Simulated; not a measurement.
## Si_N in GaN (P6_3mc), charge +1

Aim: the structure, spin and electronic states of Si_N in GaN (P6_3mc) with charge +1. The model is a cell of 72 host atoms with 1 N taken out and 1 Si put in.

Program: an electronic-structure code. Level of theory: plane-wave PAW DFT, r2SCAN; relaxation and single points of a defect supercell at fixed charge in a uniform background. Results are calculated unless marked as measured.

**1. The starting structure**

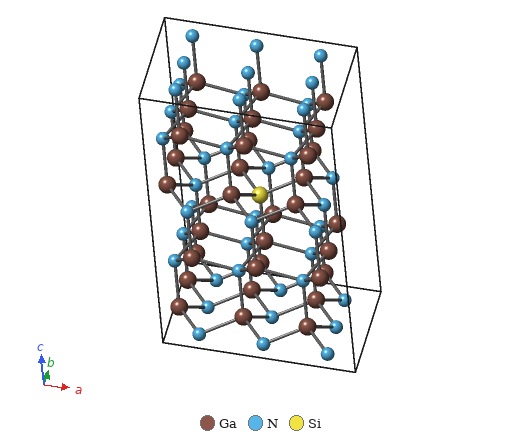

The starting structure, seen slightly off an axis (gallium brown, nitrogen blue, silicon yellow). Some periodic images of atoms are drawn too.

The cell holds 72 atoms: 36 Ga, 35 N and 1 Si. Cell: a = 9.550 Å, b = 9.550 Å, c = 10.368 Å, α = 90.0°, β = 90.0°, γ = 120.0°. It derives from GaN (space group P6_3mc). Nearest the centre at fractional (0.556, 0.444, 0.438): Si35 at 0.00 Å, Ga26 at 1.95 Å, Ga58 at 1.95 Å, Ga34 at 1.95 Å, Ga33 at 1.95 Å, N28 at 3.18 Å, N32 at 3.18 Å, N60 at 3.18 Å. The cell carries charge +1.

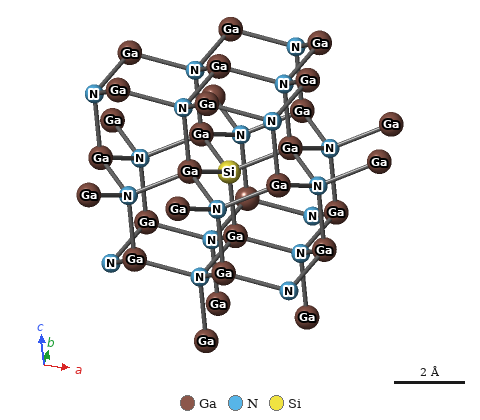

The atoms within 5 Å of the centre.

Coordinates:

```xyz
72
Lattice="9.5498 0.0000 0.0000 -4.7749 8.2704 0.0000 0.0000 0.0000 10.3677" Properties=species:S:1:pos:R:3 pbc="T T T"
Ga    1.5916    0.9189    2.5873
Ga    0.0000    1.8379    5.1792
N     1.5916    0.9189    4.5405
N     0.0000    1.8379    1.9486
Ga    1.5916    0.9189    7.7711
Ga    0.0000    1.8379   10.3630
N     1.5916    0.9189    9.7243
N     0.0000    1.8379    7.1324
Ga    0.0000    3.6757    2.5873
Ga   -1.5916    4.5947    5.1792
N     0.0000    3.6757    4.5405
N    -1.5916    4.5947    1.9486
Ga    0.0000    3.6757    7.7711
Ga   -1.5916    4.5947   10.3630
N     0.0000    3.6757    9.7243
N    -1.5916    4.5947    7.1324
Ga   -1.5916    6.4325    2.5873
Ga   -3.1833    7.3515    5.1792
N    -1.5916    6.4325    4.5405
N    -3.1833    7.3515    1.9486
Ga   -1.5916    6.4325    7.7711
Ga   -3.1833    7.3515   10.3630
N    -1.5916    6.4325    9.7243
N    -3.1833    7.3515    7.1324
Ga    4.7749    0.9189    2.5873
Ga    3.1833    1.8379    5.1792
N     4.7749    0.9189    4.5405
N     3.1833    1.8379    1.9486
Ga    4.7749    0.9189    7.7711
Ga    3.1833    1.8379   10.3630
N     4.7749    0.9189    9.7243
N     3.1833    1.8379    7.1324
Ga    3.1833    3.6757    2.5873
Ga    1.5916    4.5947    5.1792
Si    3.1833    3.6757    4.5405
N     1.5916    4.5947    1.9486
Ga    3.1833    3.6757    7.7711
Ga    1.5916    4.5947   10.3630
N     3.1833    3.6757    9.7243
N     1.5916    4.5947    7.1324
Ga    1.5916    6.4325    2.5873
Ga    0.0000    7.3515    5.1792
N     1.5916    6.4325    4.5405
N     0.0000    7.3515    1.9486
Ga    1.5916    6.4325    7.7711
Ga    0.0000    7.3515   10.3630
N     1.5916    6.4325    9.7243
N     0.0000    7.3515    7.1324
Ga    7.9582    0.9189    2.5873
Ga    6.3665    1.8379    5.1792
N     7.9582    0.9189    4.5405
N     6.3665    1.8379    1.9486
Ga    7.9582    0.9189    7.7711
Ga    6.3665    1.8379   10.3630
N     7.9582    0.9189    9.7243
N     6.3665    1.8379    7.1324
Ga    6.3665    3.6757    2.5873
Ga    4.7749    4.5947    5.1792
N     6.3665    3.6757    4.5405
N     4.7749    4.5947    1.9486
Ga    6.3665    3.6757    7.7711
Ga    4.7749    4.5947   10.3630
N     6.3665    3.6757    9.7243
N     4.7749    4.5947    7.1324
Ga    4.7749    6.4325    2.5873
Ga    3.1833    7.3515    5.1792
N     4.7749    6.4325    4.5405
N     3.1833    7.3515    1.9486
Ga    4.7749    6.4325    7.7711
Ga    3.1833    7.3515   10.3630
N     4.7749    6.4325    9.7243
N     3.1833    7.3515    7.1324
```

Known beforehand: the electronic dielectric constant, (5.83, 5.83, 6.02), and the static one, (10.10, 10.10, 11.19), computed on the host (DFPT, PBEsol, on the r2SCAN cell), and a cell off the functional's own equilibrium shifts the ionic part.

The cell's shortest repeat is 9.5 Å.

Spin is on, and the cell's moment is fixed at 2 μB.

**2. Relaxing the atoms, r2SCAN**

Random displacements of about 0.05 Å break the site symmetry at the start, so that the relaxation can reach a distorted minimum if there is one. Forces are taken at one point at (¼, ¼, ¼). The cell holds 1 electron fewer than the neutral one, with a uniform background that keeps it neutral on the whole. The moment is locked at 2 μB to get this spin state; other moments, where tried, are runs of their own.

qp1_M2.relax/input.yaml

```yaml
crystal:
  lattice:
    - [9.54981763, 0.0, 0.0]
    - [-4.77490882, 8.27038467, 0.0]
    - [0.0, 0.0, 10.36766323]
  atoms:
    - { symbol: Ga, position: [0.22222222, 0.11111111, 0.24955312] }
    - { symbol: Ga, position: [0.11111111, 0.22222222, 0.49955312] }
    - { symbol: "N", position: [0.22222222, 0.11111111, 0.43794688] }
    - { symbol: "N", position: [0.11111111, 0.22222222, 0.18794688] }
    - { symbol: Ga, position: [0.22222222, 0.11111111, 0.74955312] }
    - { symbol: Ga, position: [0.11111111, 0.22222222, 0.99955312] }
    - { symbol: "N", position: [0.22222222, 0.11111111, 0.93794688] }
    - { symbol: "N", position: [0.11111111, 0.22222222, 0.68794688] }
    - { symbol: Ga, position: [0.22222222, 0.44444444, 0.24955312] }
    - { symbol: Ga, position: [0.11111111, 0.55555556, 0.49955312] }
    - { symbol: "N", position: [0.22222222, 0.44444444, 0.43794688] }
    - { symbol: "N", position: [0.11111111, 0.55555556, 0.18794688] }
    - { symbol: Ga, position: [0.22222222, 0.44444444, 0.74955312] }
    - { symbol: Ga, position: [0.11111111, 0.55555556, 0.99955312] }
    - { symbol: "N", position: [0.22222222, 0.44444444, 0.93794688] }
    - { symbol: "N", position: [0.11111111, 0.55555556, 0.68794688] }
    - { symbol: Ga, position: [0.22222222, 0.77777778, 0.24955312] }
    - { symbol: Ga, position: [0.11111111, 0.88888889, 0.49955312] }
    - { symbol: "N", position: [0.22222222, 0.77777778, 0.43794688] }
    - { symbol: "N", position: [0.11111111, 0.88888889, 0.18794688] }
    - { symbol: Ga, position: [0.22222222, 0.77777778, 0.74955312] }
    - { symbol: Ga, position: [0.11111111, 0.88888889, 0.99955312] }
    - { symbol: "N", position: [0.22222222, 0.77777778, 0.93794688] }
    - { symbol: "N", position: [0.11111111, 0.88888889, 0.68794688] }
    - { symbol: Ga, position: [0.55555556, 0.11111111, 0.24955312] }
    - { symbol: Ga, position: [0.44444444, 0.22222222, 0.49955312] }
    - { symbol: "N", position: [0.55555556, 0.11111111, 0.43794688] }
    - { symbol: "N", position: [0.44444444, 0.22222222, 0.18794688] }
    - { symbol: Ga, position: [0.55555556, 0.11111111, 0.74955312] }
    - { symbol: Ga, position: [0.44444444, 0.22222222, 0.99955312] }
    - { symbol: "N", position: [0.55555556, 0.11111111, 0.93794688] }
    - { symbol: "N", position: [0.44444444, 0.22222222, 0.68794688] }
    - { symbol: Ga, position: [0.55555556, 0.44444444, 0.24955312] }
    - { symbol: Ga, position: [0.44444444, 0.55555556, 0.49955312] }
    - { symbol: Si, position: [0.55555556, 0.44444444, 0.43794688] }
    - { symbol: "N", position: [0.44444444, 0.55555556, 0.18794688] }
    - { symbol: Ga, position: [0.55555556, 0.44444444, 0.74955312] }
    - { symbol: Ga, position: [0.44444444, 0.55555556, 0.99955312] }
    - { symbol: "N", position: [0.55555556, 0.44444444, 0.93794688] }
    - { symbol: "N", position: [0.44444444, 0.55555556, 0.68794688] }
    - { symbol: Ga, position: [0.55555556, 0.77777778, 0.24955312] }
    - { symbol: Ga, position: [0.44444444, 0.88888889, 0.49955312] }
    - { symbol: "N", position: [0.55555556, 0.77777778, 0.43794688] }
    - { symbol: "N", position: [0.44444444, 0.88888889, 0.18794688] }
    - { symbol: Ga, position: [0.55555556, 0.77777778, 0.74955312] }
    - { symbol: Ga, position: [0.44444444, 0.88888889, 0.99955312] }
    - { symbol: "N", position: [0.55555556, 0.77777778, 0.93794688] }
    - { symbol: "N", position: [0.44444444, 0.88888889, 0.68794688] }
    - { symbol: Ga, position: [0.88888889, 0.11111111, 0.24955312] }
    - { symbol: Ga, position: [0.77777778, 0.22222222, 0.49955312] }
    - { symbol: "N", position: [0.88888889, 0.11111111, 0.43794688] }
    - { symbol: "N", position: [0.77777778, 0.22222222, 0.18794688] }
    - { symbol: Ga, position: [0.88888889, 0.11111111, 0.74955312] }
    - { symbol: Ga, position: [0.77777778, 0.22222222, 0.99955312] }
    - { symbol: "N", position: [0.88888889, 0.11111111, 0.93794688] }
    - { symbol: "N", position: [0.77777778, 0.22222222, 0.68794688] }
    - { symbol: Ga, position: [0.88888889, 0.44444444, 0.24955312] }
    - { symbol: Ga, position: [0.77777778, 0.55555556, 0.49955312] }
    - { symbol: "N", position: [0.88888889, 0.44444444, 0.43794688] }
    - { symbol: "N", position: [0.77777778, 0.55555556, 0.18794688] }
    - { symbol: Ga, position: [0.88888889, 0.44444444, 0.74955312] }
    - { symbol: Ga, position: [0.77777778, 0.55555556, 0.99955312] }
    - { symbol: "N", position: [0.88888889, 0.44444444, 0.93794688] }
    - { symbol: "N", position: [0.77777778, 0.55555556, 0.68794688] }
    - { symbol: Ga, position: [0.88888889, 0.77777778, 0.24955312] }
    - { symbol: Ga, position: [0.77777778, 0.88888889, 0.49955312] }
    - { symbol: "N", position: [0.88888889, 0.77777778, 0.43794688] }
    - { symbol: "N", position: [0.77777778, 0.88888889, 0.18794688] }
    - { symbol: Ga, position: [0.88888889, 0.77777778, 0.74955312] }
    - { symbol: Ga, position: [0.77777778, 0.88888889, 0.99955312] }
    - { symbol: "N", position: [0.88888889, 0.77777778, 0.93794688] }
    - { symbol: "N", position: [0.77777778, 0.88888889, 0.68794688] }
  host:
    repeats: [3, 3, 2]
    atoms:
      - { symbol: Ga, position: [0.66666667, 0.33333333, 0.49910624] }
      - { symbol: Ga, position: [0.33333333, 0.66666667, 0.99910624] }
      - { symbol: "N", position: [0.66666667, 0.33333333, 0.87589376] }
      - { symbol: "N", position: [0.33333333, 0.66666667, 0.37589376] }
total_charge: 1
basis:
  ecutwfc: 500
  xc_grid: 2
hamiltonian:
  xc: r2scan
  pseudopotentials: { kind: paw, paw: { folder: soft_1 } }
kpoints:
  mp_grid: { grid: [1, 1, 1], shift: [0.25, 0.25, 0.25] }
magnetization:
  spin_polarized: true
  initial_magnetization: 2
  spin_locking: { lock_magnetization: hard }
scf:
  occupations: { method: fixed }
  max_iter: 60
output:
  forces: true
  charged_corrections:
    epsilon: [5.83, 5.83, 6.02]
    static_epsilon: [10.1, 10.1, 11.19]
    defect_position: [0.555556, 0.444444, 0.437947]
relax:
  f_tol: 0.02
  max_steps: 80
  random_displacement: { amplitude: 0.05, seed: 6165 }
checkpoint:
  write: "../qp1_M2.relax.run"
  compress: false
  write_wavefunctions: true
  write_every: 100000
```

Command:

```bash
$ dft run input.yaml --threads 4 --pin off --max-ram 15073MiB --backend cpu --events-out ev --progress --plain --runs-dir out
```

Numbers of over 12 decimals in the logs are rounded to 6 here.

The log of the run:

```text
[... repeated set-up lines and file paths are left out, and long positions are rounded to six places ...]
Warning: This run holds its total moment fixed (magnetization.spin_locking.lock_magnetization: hard) and mixes its density by anderson or broyden (scf.mixing.algorithm, typed or taken by auto). [...]
Engine: dft, x86_64-unknown-linux-gnu
Pseudopotentials: kind: paw
Pseudopotential: Ga, paw, valence charge 13, recommended cutoff 500 eV (meta_gga), soft_1/Ga.paw
Pseudopotential: N, paw, valence charge 5, recommended cutoff 500 eV (meta_gga), soft_1/N.paw
Pseudopotential: Si, paw, valence charge 4, recommended cutoff 500 eV (meta_gga), soft_1/Si.paw
Functional definition: r2SCAN
  parameter k0 = 0.174
  parameter k1 = 0.065
  parameter a1 = 4.9479
  exchange = r2scan_x(k0 = k0, k1 = k1, a1 = a1)
  correlation = r2scan_c
Crystal: 72 atoms, lattice volume = 818.845 Å³
Basis set: ecut = 500 eV, 20899 PW (Γ), exchange–correlation on 144×144×160 points (8 copies of the dense FFT grid, shifted against one another)
Bands: 396, of which v1, the nominal top of the filled ones, is band 323 counted from 1 (322 counted from 0)
Symmetry: 1 space group operations
k-points: 1
Non-local potential: Ga, projectors of the file, l = 0: 2, l = 1: 2, l = 2: 3, l = 3: 1
Non-local potential: N, projectors of the file, l = 0: 2, l = 1: 2, l = 2: 1
Non-local potential: Si, projectors of the file, l = 0: 2, l = 1: 2, l = 2: 1
PAW form: soft (Blöchl's): semilocal exchange-correlation on the pseudo side does not see the compensation charge
PAW frozen core: Ga, regenerated for the run's functional (the file was generated under x = pbe(κ = 0.804, μ = 0.219515), c = pbe(β = 0.066725))
PAW frozen core: N, regenerated for the run's functional (the file was generated under x = pbe(κ = 0.804, μ = 0.219515), c = pbe(β = 0.066725))
PAW frozen core: Si, regenerated for the run's functional (the file was generated under x = pbe(κ = 0.804, μ = 0.219515), c = pbe(β = 0.066725))
PAW one-centre angular grid: Ga, 590 points (default); XC on 160 Gauss nodes
PAW one-centre angular grid: N, 302 points (default); XC on 160 Gauss nodes
PAW one-centre angular grid: Si, 302 points (default); XC on 160 Gauss nodes
Initial density: superposition of atomic densities (chi_scale 0.1, normalization cell, long waves kept (reshape's long-wave potential 0.35 eV rms))
Starting moments: Σ|m| = 2 μB on 72 of 72 sites
Initial wavefunctions: pseudopotential atomic-orbital guess
Functional: x = r2scan, c = r2scan; τ floored in thin density (d = 2e-4 eV/Å³)
SCF iter   1: F=—  HF=-150622.866768 eV  |F-HF|=—  |Δ(HF+E_count)|=         —  Δρ=5.84e-2 (↑5.74e-2 ↓5.84e-2)  dr2=9.51e1  dr2_τ=2.28e0  dr2_m=8.21e-2  M=2.000 μB ∫|m|=2.042 μB  β_m=1.20  ethr=3.10e-3  ⟨swp⟩=5.0  Hψ=2320  notcnv=0  defer=136
preconditioner: auto → Resta (q_TF=auto, 2.623 Å⁻¹)  ε∞=4.4  [insulator: Δε(μ)=0.153 eV  Ē_g=17.815 eV  n_scr=236 (ndim 8)  ℏωp=33.0 eV  f_vac=0.000  ε∞_Penn≈4.4]
spin=Collinear: Resta preconditioning applied to the charge; magnetization (m = ρ↑ − ρ↓) channel mixes plain (no charge-response kernel on spin).
SCF iter   2: F=—  HF=-150607.364028 eV  |F-HF|=—  |Δ(HF+E_count)|=    1.55e1  Δρ=3.78e-2 (↑3.78e-2 ↓3.71e-2)  dr2=3.62e1  dr2_τ=1.14e-1  dr2_m=3.28e-2  M=2.000 μB ∫|m|=2.371 μB  β_m=1.20  ethr=3.10e-3  ⟨swp⟩=2.0  Hψ=1286  notcnv=0  defer=141  κ⁻¹=1.0e0(r=1)
SCF iter   3: F=—  HF=-150603.694320 eV  |F-HF|=—  |Δ(HF+E_count)|=    3.67e0  Δρ=1.66e-2 (↑1.59e-2 ↓1.66e-2)  dr2=5.12e0  dr2_τ=3.19e-2  dr2_m=2.38e-2  M=2.000 μB ∫|m|=2.549 μB  β_m=1.20  ethr=3.10e-3  ⟨swp⟩=3.0  Hψ=1748  notcnv=0  defer=139  κ⁻¹=8.6e-2(r=2)
[...]
Magnetization: 2.0000 μB (324.0000 up, 322.0000 down)
Absolute magnetization: 2.2230 μB (∫|ρ↑−ρ↓|, with the PAW one-centre terms)
Spin contamination: 0.0090 ħ² per cell (⟨S²⟩ above its minimum at these occupations)
Per-site moments (μB) at R_I (Å): [(-0.000223153, 0.799840), (-0.00029252, 0.800258), (0.00136179, 0.783073), [... 69 left out ...]
Free energy (F): -150610.149594 eV
Harris-Foulkes:  -150610.149594 eV  (|F-HF|=6.00e-9)
Internal energy: -150610.149594 eV  (E = F + TS)
E sigma→0 (E₀):  -150610.149594 eV
Fermi energy:    10.009553 (↑ 9.952505, ↓ 10.009553) eV
--- Per-component energies (eV) ---
  E_band       = -471.088885
  E_kinetic    = 8574.345452
  E_local      = -51388.137159  (includes V_loc(G=0)·N_el)
  E_nonlocal   = -1923.796070
  E_hartree    = 32621.405864
  E_xc         = -4164.646536
  E_vxc        = -5008.050853  (∫ρ·V_xc dr)
  E_paw        = -77470.282504  (= ΣΔE_a)
  E_vpaw       = -16240.082009  (= ΣTr[D̂ρ^β])
  E_aug_tail   = 0.000945  (compensation charges beyond the density's cutoff)
  E_vtau       = 271.818913  (kinetic-family band-sum trace: ∫τ·v_τ [+ j·A + Jᵃ·Aᵃ] dr)
  E_ewald      = -56834.418033
  E_core_change = -24.621553  (= ΣΔE_core)
  E_smearing   = -0.000000  (= −TS)
  E_closure    = -0.000000  (closes the sum)
  E_deformation_potential = 18.266521  (in the stress; not in F)
  Σ components = -150610.149594   (vs F -150610.149594, Δ=0.00e0)
--- Forces (eV/Å), atoms counted from 1 ---
  atom   1  Ga     0.00123955    -0.00154168     0.00146584
  atom   2  Ga     0.00141060    -0.00218684    -0.00005340
  [... 23 atoms left out ...]
  atom  26  Ga    -0.00371873     0.00723018    -0.00011775
  [... 1 atom left out ...]
  atom  28  N      0.00006296    -0.00290778     0.00310993
  [... 3 atoms left out ...]
  atom  32  N      0.00177715    -0.00272185    -0.00089511
  atom  33  Ga     0.00387626     0.00858671    -0.00564686
  atom  34  Ga    -0.00565690    -0.00049174    -0.00479023
  atom  35  Si     0.00209652    -0.00531315     0.00833731
  atom  36  N      0.00036984    -0.00005127     0.00134820
  [... 21 atoms left out ...]
  atom  58  Ga     0.00197830    -0.00316669    -0.01101339
  [... 1 atom left out ...]
  atom  60  N     -0.00124819    -0.00209101    -0.00275362
  [... 3 atoms left out ...]
  atom  64  N     -0.00104866     0.00037108     0.00270992
  [... 8 atoms left out ...]
  max |Σ_I F_I| component: 5.42e-3 eV/Å
--- Charged-cell corrections in eV (Makov–Payne, q = +1.000 e, ε = [10.100, 10.100, 11.190]) ---
  F (periodic)     = -150610.149594  (uncorrected; the corrections below are reported, never added to it)
  E_corr1          = +0.209877  (monopole, q²α_M/2ε̄L, of the cell on which ε is isotropic)
  F Makov-Payne    = -150609.939717  (F + E_corr1; no measured alignment; for a localised charge, not one spread in a band: unchecked)
  no potential alignment in this run, which stands beside a crystal: run the host's input off dft write-host-input, and read the two finished runs by dft place-levels (neither reads a slab, a wire or a sheet, whose cell leaves a vacuum)
--- Band table (eV) ---
  k-point 0 ↑: bands = ["-7.0984", "-6.8968", "-6.8880", "-6.8077", [... 388 left out ...] "18.8408", "18.8951", "18.9662", "19.0607"]
  k-point 0 ↓: bands = ["-7.0619", "-6.8560", "-6.8497", "-6.7657", [... 388 left out ...] "18.8845", "18.9503", "19.0208", "19.1265"]
--- Relaxed structure (7 steps of the walk, 7 accepted, 0 SCFs on fresh bases) ---
  F+E_penalty+E_count = -150610.14959366 eV   max|allowed force component| = 1.108e-2 eV/Å
  atoms:
    - { symbol: Ga, position: [0.220613, 0.109269, 0.249432] }
    - { symbol: Ga, position: [0.109202, 0.221052, 0.500410] }
    [... 23 atoms left out ...]
    - { symbol: Ga, position: [0.423662, 0.191431, 0.507696] }
    [... 1 atom left out ...]
    - { symbol: N, position: [0.439872, 0.213977, 0.179959] }
    [... 3 atoms left out ...]
    - { symbol: N, position: [0.441458, 0.216866, 0.693816] }
    - { symbol: Ga, position: [0.554320, 0.441586, 0.209254] }
    - { symbol: Ga, position: [0.426681, 0.574456, 0.512305] }
    - { symbol: Si, position: [0.556228, 0.444759, 0.433121] }
    - { symbol: N, position: [0.441619, 0.557518, 0.181746] }
    [... 21 atoms left out ...]
    - { symbol: Ga, position: [0.807603, 0.576616, 0.509882] }
    [... 1 atom left out ...]
    - { symbol: N, position: [0.783101, 0.558227, 0.181490] }
    [... 3 atoms left out ...]
    - { symbol: N, position: [0.783955, 0.558993, 0.695650] }
    [... 8 atoms left out ...]
[key lines of the parts left out:]
SCF converged after 2 iterations
```

Wall time 7 min (4 threads of Intel Xeon 6975P-C (Granite Rapids), shared host); peak memory 5 GiB.

The steps of the relaxation:

```
step  energy less that of the first step (eV)  largest force component (eV/Å)
   1                                   0.0000                          9.1599
   2                                  -5.1620                          3.1003
   3                                  -6.5029                          0.8423
   4                                  -6.5123                          0.5585
   5                                  -6.5850                          0.0491
   6                                  -6.5864                          0.0290
   7                                  -6.5867                          0.0111
```

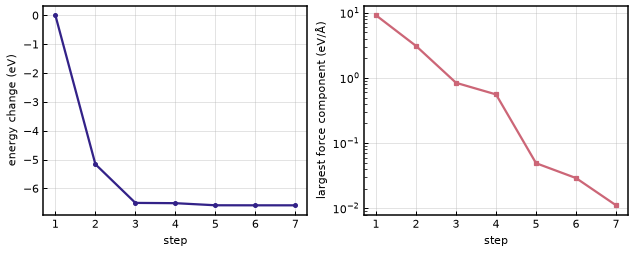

Energy and largest force along the relaxation.

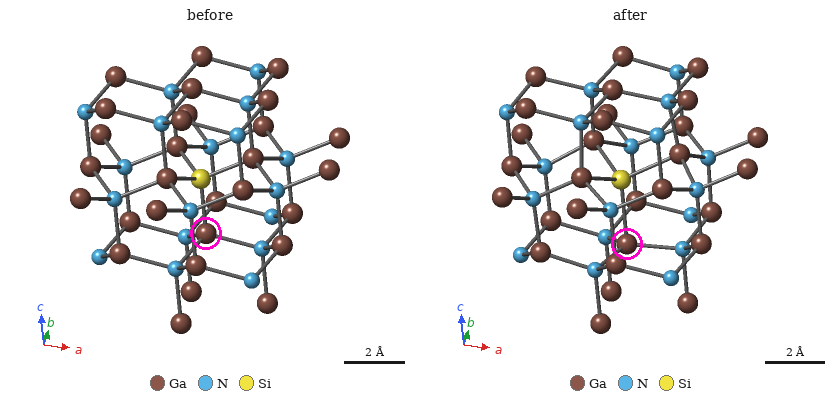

Before and after: the atoms that start within 5 Å of the centre. Ga33, which moves most, is ringed if it is among them.

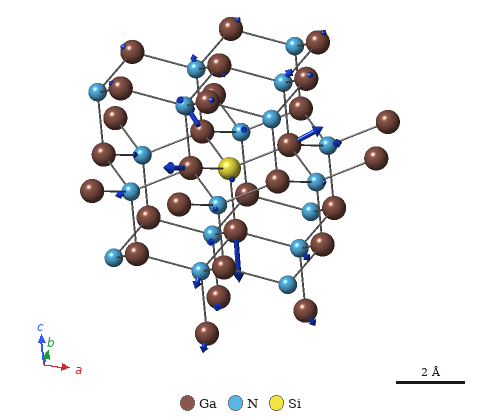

Displacements in the relaxation from the typed sites near the centre, exaggerated, the mean shift taken out; the longest in the cell stands for 0.42 Å.

The atoms that moved most (Å, from the sites as typed, ahead of the random displacement, the mean shift of all atoms taken out):

```
atom      dx      dy      dz  length
Ga33   0.006  -0.024  -0.421   0.422
Ga34  -0.256   0.156   0.129   0.326
Ga58   0.188   0.174   0.104   0.276
Ga26  -0.048  -0.255   0.081   0.271
 N28   0.000  -0.068  -0.086   0.110
Ga30  -0.002  -0.044  -0.085   0.096
 N64   0.046   0.028   0.076   0.094
 N67   0.030   0.083  -0.006   0.089
```

The largest force component ends at 0.0111 eV/Å, within the tolerance of 0.02 eV/Å. The energy fell by 6.59 eV, counted from the randomly displaced start.

Neighbours of Si35 at the end:

```
atom  distance (Å)
Ga58         2.227
Ga26         2.234
Ga34         2.296
Ga33         2.321
 N59         3.204
 N60         3.214
 N36         3.214
 N27         3.216
 N43         3.234
 N11         3.234
 N28         3.245
Ga37         3.257
 N67         3.264
  N3         3.275
```

(Continued in part 2 of 2.)

[Logs are printed without paths, hosts, clocks, repeated set-up lines and the standing remarks that a program may print on its own settings, such as how far it seeks lower states.]

[Hosts, paths, dates, database ids (printed as entryN), source tags and the programs' standing remarks are cut or masked in the printed files.]

[A defect's name tells the site on which it was built; relaxed atoms can leave that site.]

[For some hosts the program warned that the k-mesh of the response run may be too coarse for force constants and the static dielectric constant; such warnings are not shown here.]
